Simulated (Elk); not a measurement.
# Does GdB6 carry moments in Elk?

Aim: find out whether GdB6 carries moments when they start parallel, and what they gain.

Method: PBE with U = 6.00 eV on Gd f; all-electron APW+lo, Dirac cores, scalar-relativistic bands, in Elk 11.2.3 (patched build).

### 1. Starting point

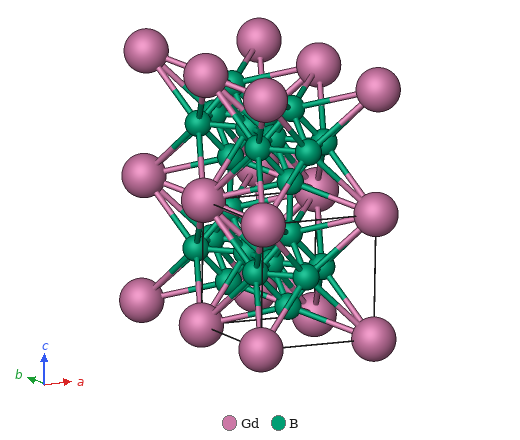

Start, viewed slightly off an axis; gadolinium pink, boron teal. 1×2×2 cells are drawn. Some periodic images of atoms are drawn too.

Coordinates:

```cif
data_structure
_symmetry_space_group_name_H-M 'Pm-3m'
_symmetry_Int_Tables_number 221
_cell_length_a 4.1120
_cell_length_b 4.1120
_cell_length_c 4.1120
_cell_angle_alpha 90.000
_cell_angle_beta 90.000
_cell_angle_gamma 90.000
_cell_volume 69.53
loop_
_atom_site_label
_atom_site_type_symbol
_atom_site_symmetry_multiplicity
_atom_site_Wyckoff_symbol
_atom_site_fract_x
_atom_site_fract_y
_atom_site_fract_z
_atom_site_occupancy
Gd1 Gd 1 a 0.00000 0.00000 0.00000 1
B1 B 6 f 0.20700 0.50000 0.50000 1
```

### 2. Run 1 (ferro +)

The parallel start comes first: it fits the smallest cell, keeps the most symmetry and shows whether parallel moments form. A Hubbard term is added for the open shell, at a value in common use.

The last three numbers of an atom's line are a seed field in its sphere. It points against the wanted moment and shrinks by the factor reducebf each loop.

The input, elk.in:

```
tasks
  0

xctype
  20

rgkmax
  7.0

nempty
  8

swidth
  0.001837

reducebf
  0.6

epsengy
  1e-05

maxscl
  100

lmaxi
  3

lmaxo
  10

lmaxapw
  10

spinpol
  .true.

sppath
  './'

avec
  7.77055382446 0.00000000000 0.00000000000
  0.00000000000 7.77055382446 0.00000000000
  0.00000000000 0.00000000000 7.77055382446

atoms
  2
  'Gd.in'
  1
  0.0000000000 0.0000000000 0.0000000000   0.000000 0.000000 -0.500000
  'B.in'
  6
  0.2070000000 0.5000000000 0.5000000000   0.000000 0.000000 0.000000
  0.5000000000 0.2070000000 0.5000000000   0.000000 0.000000 0.000000
  0.7930000000 0.5000000000 0.5000000000   0.000000 0.000000 0.000000
  0.5000000000 0.7930000000 0.5000000000   0.000000 0.000000 0.000000
  0.5000000000 0.5000000000 0.2070000000   0.000000 0.000000 0.000000
  0.5000000000 0.5000000000 0.7930000000   0.000000 0.000000 0.000000

ngridk
  8 8 8

dft+u
  1 1
  1 3 0.220496 0.000000
```

Run with:

```console
$ OMP_NUM_THREADS=4 elk
```

Numbers of over 12 decimals in the logs are rounded to 6 here.

The program printed:

```text
Warning(init1): few empty states an atom for a second variation :    8.000000000
 they are its basis, with spin, DFT+U, afieldc (12 by default), in Hartree-Fock and RDMFT; 30 and more for pressures
Warning(gndstate): core states of species 2 leak from the muffin-tin :   0.3158302444E-03

--- INFO.OUT ---
┌─────────────────────────┐
│ Elk code version 11.2.3 │
└─────────────────────────┘

All units are atomic (Hartree, Bohr, etc.)

┌─────────────────────────────────────────────────┐
│ Ground-state run starting from atomic densities │
└─────────────────────────────────────────────────┘

Lattice vectors :
   7.770553824       0.000000000       0.000000000
   0.000000000       7.770553824       0.000000000
   0.000000000       0.000000000       7.770553824

Reciprocal lattice vectors :
  0.8085891236       0.000000000       0.000000000
   0.000000000      0.8085891236       0.000000000
   0.000000000       0.000000000      0.8085891236

Unit cell volume      :    469.1977481
Brillouin zone volume :   0.5286688064

Muffin-tin inner radius fraction :   0.1000000000E-01

Nuclei treated as point charges

Species : 1 (Gd)
 parameters loaded from : Gd.in
 name : gadolinium
 nuclear charge    :   -64.00000000
 electronic charge :    64.00000000
 atomic mass :    286649.2145
 muffin-tin radius :    2.800000000
 number of radial points in muffin-tin :   1393
 inner part over the whole radius :   0.9992705866E-02
 number on inner part of muffin-tin    :    998
 approximate nuclear radius :   0.9600684756E-04
 number of mesh points to nuclear radius :    511
 atomic positions (lattice), magnetic fields (Cartesian) :
  1 :   0.00000000  0.00000000  0.00000000    0.00000000  0.00000000 -0.50000000

Species : 2 (B)
 parameters loaded from : B.in
 name : boron
 nuclear charge    :   -5.000000000
 electronic charge :    5.000000000
 atomic mass :    19707.24742
 muffin-tin radius :    1.583504642
 number of radial points in muffin-tin :    593
 inner part over the whole radius :   0.9878837429E-02
 number on inner part of muffin-tin    :    403
 approximate nuclear radius :   0.4534157419E-04
 number of mesh points to nuclear radius :    163
 atomic positions (lattice), magnetic fields (Cartesian) :
  1 :   0.20700000  0.50000000  0.50000000    0.00000000  0.00000000  0.00000000
  2 :   0.50000000  0.20700000  0.50000000    0.00000000  0.00000000  0.00000000
  3 :  -0.20700000  0.50000000  0.50000000    0.00000000  0.00000000  0.00000000
  4 :   0.50000000 -0.20700000  0.50000000    0.00000000  0.00000000  0.00000000
  5 :   0.50000000  0.50000000  0.20700000    0.00000000  0.00000000  0.00000000
  6 :   0.50000000  0.50000000 -0.20700000    0.00000000  0.00000000  0.00000000

Total number of atoms per unit cell :    7
Total muffin-tin volume :    191.7448178
 ratio of muffin-tin to unit cell volume :   0.4086652559

Spin treatment :
 spin-polarised
 global magnetic field (Cartesian) :    0.000000000       0.000000000       0.000000000
 collinear magnetisation in z-direction

Number of Bravais lattice symmetries :   48
Number of crystal symmetries         :   48
Crystal has inversion symmetry
Real symmetric eigensolver will be used

k-point grid :      8     8     8
k-point offset :    0.000000000       0.000000000       0.000000000
k-point set is reduced with full crystal symmetry group
Total number of k-points :       35

Muffin-tin radius times maximum |G+k| :    7.000000000
 using average radius
Maximum |G+k| for APW functions       :    3.983406964
Maximum (1/2)|G+k|²                   :    7.933765520
Maximum |G| for potential and density :    12.00000000
Constant for pseudocharge density :    8
 order of it for each species :   15  15
 order of it for pair densities of each species (exact exchange by exxq0 0: 19) :   15   7
Radial integration step length :    1

G-vector grid sizes :     30    30    30
Number of G-vectors :    13613

Maximum angular momentum used for
 APW functions            :   10
 outer part of muffin-tin :   10
 inner part of muffin-tin :    3

Total nuclear charge    :   -94.00000000
Total core charge       :    58.00000000
Total valence charge    :    36.00000000
Total excess charge     :    0.000000000
Total electronic charge :    94.00000000

Effective Wigner radius, rₛ :    1.060180517

Number of empty states         :     56
Total number of valence states :    150
Total number of core states    :     58

Third-order local-orbitals added for an l without core states : T
Total number of local-orbitals :     76

Exchange-correlation functional :     20     0     0
 Perdew-Burke-Ernzerhof, Phys. Rev. Lett. 77, 3865 (1996)
 gradient requirement :    1
 generalised gradient approximation (GGA)

DFT+U calculation
 fully localised limit (FLL)
 see Phys. Rev. B 52, R5467 (1995)
 species : 1 (Gd), l = 3, U =   0.22049600, J =   0.00000000

Smearing type :    3
 Fermi-Dirac
Smearing width :   0.1837000000E-02
Effective electronic temperature (K) :    580.0787206

Mixing type :    3
 Broyden mixing, J. Phys. A: Math. Gen. 17, L317 (1984)

Kohn-Sham potential initialised from atomic data

┌──────────────────────────────┐
│ Self-consistent loop started │
└──────────────────────────────┘

┌─────────────────┐
│ Loop number : 1 │
└─────────────────┘

Energies :
 Fermi                       :     0.257068
 sum of occupied eigenvalues :     -7019.4432521538
 electron kinetic            :      12445.168767714
 core electron kinetic       :      12219.575904505
 Coulomb                     :     -23601.412795756
 Coulomb potential           :     -19118.419649945
 nuclear-nuclear             :     -942.56842584541
 electron-nuclear            :     -26212.637013043
 Hartree                     :      3553.7926431331
 Madelung                    :     -14042.202970783
 xc potential                :     -345.61793114778
 xc effective B-field        :    -0.672737
 external B-field            :      0.000000
 exchange                    :     -270.41876084616
 correlation                 :     -4.692412
 DFT+U                       :     0.757521
 electron entropic           :    -0.38478474008921E-03
 total energy                :     -11430.598064143
 (external B-field energy excluded from total)

Density of states at Fermi energy :    37.43307600
 (states/Hartree/unit cell)

Estimated indirect band gap :   0.2608847278E-02
 from k-point 21 to k-point 10
Estimated direct band gap   :   0.3245750632E-02
 at k-point 10

Charges :
 core                        :    58.00000000
 valence                     :    36.00000000
 interstitial                :    9.435790946
 muffin-tins (core leakage)
  species : 1 (Gd)
   atom 1                    :    61.17840491     (  0.1000513622E-04)
[...]
Madelung                    :     -14043.902363693
 xc potential                :     -335.87650760813
 xc effective B-field        :    -0.685899
 external B-field            :      0.000000
 exchange                    :     -270.48487601804
 correlation                 :     -4.692933
 DFT+U                       :     0.765314
 electron entropic           :    -0.32059484974072E-03
 total energy                :     -11443.682368502
 (external B-field energy excluded from total)

Density of states at Fermi energy :    29.91389626
 (states/Hartree/unit cell)

Estimated indirect band gap :   0.5637626692E-03
 from k-point 21 to k-point 6
Estimated direct band gap   :   0.2405949407E-02
 at k-point 6

Charges :
 core                        :    58.00000000
 valence                     :    36.00000000
 interstitial                :    9.432741126
 muffin-tins (core leakage)
  species : 1 (Gd)
   atom 1                    :    61.20603383     (  0.9980897431E-05)
  species : 2 (B)
   atom 1                    :    3.893537508     (  0.3124836655E-03)
   atom 2                    :    3.893537508     (  0.3124836655E-03)
   atom 3                    :    3.893537508     (  0.3124836655E-03)
   atom 4                    :    3.893537508     (  0.3124836655E-03)
   atom 5                    :    3.893537508     (  0.3124836655E-03)
   atom 6                    :    3.893537508     (  0.3124836655E-03)
 total in muffin-tins        :    84.56725887
 total calculated charge     :    93.99811537
 total charge                :    94.00000000
 error                       :   0.1884632343E-02

Moments :
 interstitial                :   0.6336579530E-01
 muffin-tins
  species : 1 (Gd)
   atom 1                    :    7.006244013
  species : 2 (B)
   atom 1                    :  -0.2989952014E-02
   atom 2                    :  -0.2989952014E-02
   atom 3                    :  -0.2989952014E-02
   atom 4                    :  -0.2989952014E-02
   atom 5                    :  -0.2989952014E-02
   atom 6                    :  -0.2989952014E-02
 total in muffin-tins        :    6.988304301
 total moment                :    7.051670096

RMS change in Kohn-Sham potential (target) :    2.769474217     (  0.1000000000E-05)
Absolute change in total energy (target)   :    13.08430436     (  0.1000000000E-04)

[... loops 3 to 18 left out ...]

┌──────────────────┐
│ Loop number : 19 │
└──────────────────┘

Energies :
 Fermi                       :     0.370340
 sum of occupied eigenvalues :     -7015.1946714510
 electron kinetic            :      12449.091406260
 core electron kinetic       :      12219.505845841
 Coulomb                     :     -23604.578395921
 Coulomb potential           :     -19105.353621430
 nuclear-nuclear             :     -942.56842584541
 electron-nuclear            :     -26232.042780353
 Hartree                     :      3570.0328102776
 Madelung                    :     -14051.901585206
 xc potential                :     -358.24339992228
 xc effective B-field        :    -0.689055
 external B-field            :      0.000000
 exchange                    :     -270.31101724123
 correlation                 :     -4.719223
 DFT+U                       :     0.770693
 electron entropic           :    -0.18751190130729E-03
 total energy                :     -11429.746725039
 (external B-field energy excluded from total)

Density of states at Fermi energy :    16.56616166
 (states/Hartree/unit cell)

Estimated indirect band gap :   0.4125587608E-02
 from k-point 6 to k-point 10
Estimated direct band gap   :   0.9171878393E-02
 at k-point 6

Charges :
 core                        :    58.00000000
 valence                     :    36.00000000
 interstitial                :    10.04152042
 muffin-tins (core leakage)
  species : 1 (Gd)
   atom 1                    :    61.84815364     (  0.9680987922E-05)
  species : 2 (B)
   atom 1                    :    3.685054323     (  0.3158302380E-03)
   atom 2                    :    3.685054323     (  0.3158302380E-03)
   atom 3                    :    3.685054323     (  0.3158302380E-03)
   atom 4                    :    3.685054323     (  0.3158302380E-03)
   atom 5                    :    3.685054323     (  0.3158302380E-03)
   atom 6                    :    3.685054323     (  0.3158302380E-03)
 total in muffin-tins        :    83.95847958
 total calculated charge     :    93.99809682
 total charge                :    94.00000000
 error                       :   0.1903183807E-02

Moments :
 interstitial                :   0.4521511373E-01
 muffin-tins
  species : 1 (Gd)
   atom 1                    :    7.062899585
  species : 2 (B)
   atom 1                    :  -0.8046995652E-02
   atom 2                    :  -0.8046995652E-02
   atom 3                    :  -0.8046995652E-02
   atom 4                    :  -0.8046995652E-02
   atom 5                    :  -0.8046995652E-02
   atom 6                    :  -0.8046995652E-02
 total in muffin-tins        :    7.014617611
 total moment                :    7.059832725

RMS change in Kohn-Sham potential (target) :   0.2750672496E-06 (  0.1000000000E-05)
Absolute change in total energy (target)   :   0.7361586540E-05 (  0.1000000000E-04)

Convergence targets achieved

┌──────────────────┐
│ Loop number : 20 │
└──────────────────┘

Energies :
 Fermi                       :     0.370340
 sum of occupied eigenvalues :     -7015.1946701874
 electron kinetic            :      12449.091402816
 core electron kinetic       :      12219.505846862
 Coulomb                     :     -23604.578389373
 Coulomb potential           :     -19105.353625536
 nuclear-nuclear             :     -942.56842584541
 electron-nuclear            :     -26232.042763795
 Hartree                     :      3570.0328002671
 Madelung                    :     -14051.901576605
 xc potential                :     -358.24339140178
 xc effective B-field        :    -0.689055
 external B-field            :      0.000000
 exchange                    :     -270.31101701823
 correlation                 :     -4.719223
 DFT+U                       :     0.770693
 electron entropic           :    -0.18751262630186E-03
 total energy                :     -11429.746721704
 (external B-field energy excluded from total)

Density of states at Fermi energy :    16.56622342
 (states/Hartree/unit cell)

Estimated indirect band gap :   0.4125720103E-02
 from k-point 6 to k-point 10
Estimated direct band gap   :   0.9171997627E-02
 at k-point 6

Charges :
 core                        :    58.00000000
 valence                     :    36.00000000
 interstitial                :    10.04152034
 muffin-tins (core leakage)
  species : 1 (Gd)
   atom 1                    :    61.84815356     (  0.9680988683E-05)
  species : 2 (B)
   atom 1                    :    3.685054349     (  0.3158302444E-03)
   atom 2                    :    3.685054349     (  0.3158302444E-03)
   atom 3                    :    3.685054349     (  0.3158302444E-03)
   atom 4                    :    3.685054349     (  0.3158302444E-03)
   atom 5                    :    3.685054349     (  0.3158302444E-03)
   atom 6                    :    3.685054349     (  0.3158302444E-03)
 total in muffin-tins        :    83.95847966
 total calculated charge     :    93.99809682
 total charge                :    94.00000000
 error                       :   0.1903183847E-02

Moments :
 interstitial                :   0.4521525413E-01
 muffin-tins
  species : 1 (Gd)
   atom 1                    :    7.062901367
  species : 2 (B)
   atom 1                    :  -0.8047183098E-02
   atom 2                    :  -0.8047183098E-02
   atom 3                    :  -0.8047183098E-02
   atom 4                    :  -0.8047183098E-02
   atom 5                    :  -0.8047183098E-02
   atom 6                    :  -0.8047183098E-02
 total in muffin-tins        :    7.014618268
 total moment                :    7.059833523

┌──────────────────────────────┐
│ Self-consistent loop stopped │
└──────────────────────────────┘

Warning : core states of species 2 leak from the muffin-tin :   0.3158302444E-03

Wrote STATE.OUT
```

Run time: 11 min. Hardware: 4 threads of Arm Neoverse V1, shared host; peak memory 0.76 GiB.

Spin moment in the muffin-tin sphere by atom:

```csv
atom,spin moment in the muffin-tin sphere (μB)
Gd1,7.06
B2,-0.01
B3,-0.01
B4,-0.01
B5,-0.01
B6,-0.01
B7,-0.01
```

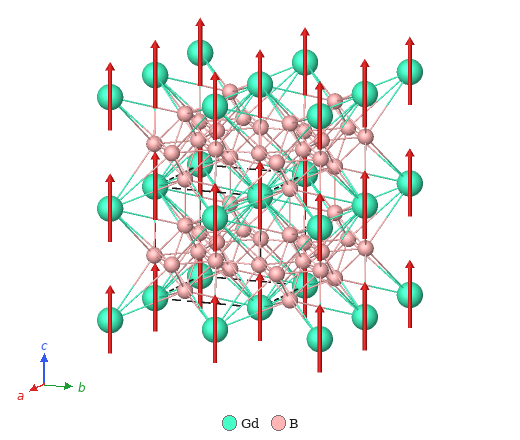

Spin moment in the muffin-tin sphere as arrows, the longest 7.06 μB. Up and down stand for the sign. Arrows give size and sign along the axis of quantisation, drawn up and down the page. 2×2×2 cells are drawn. Some periodic images of atoms are drawn too.

This step gave:

| Quantity | Value |
| --- | --- |
| density of states at the Fermi level | 0.6088 states/eV/cell |
| moment between the spheres | 0.04521 μB |
| magnetization | 7.060 μB |
| final state | ferromagnetic |

After 20 cycles the largest moment stands at 7.06 μB.

[end of part 1 of 2]

[Logs and program files are shortened in this print: banners, set-up blocks, solver, clock and traceback lines can be left out without a mark of their own.]

[Logs are printed without paths, hosts, clocks, repeated set-up lines and the standing remarks that a program may print on its own settings, such as how far it seeks lower states.]

[Hosts, paths, dates, database ids (printed as entryN), source tags and the programs' standing remarks are cut or masked in the printed files.]

[Where a cell is said to come from a database of computed structures, the database is the Materials Project.]
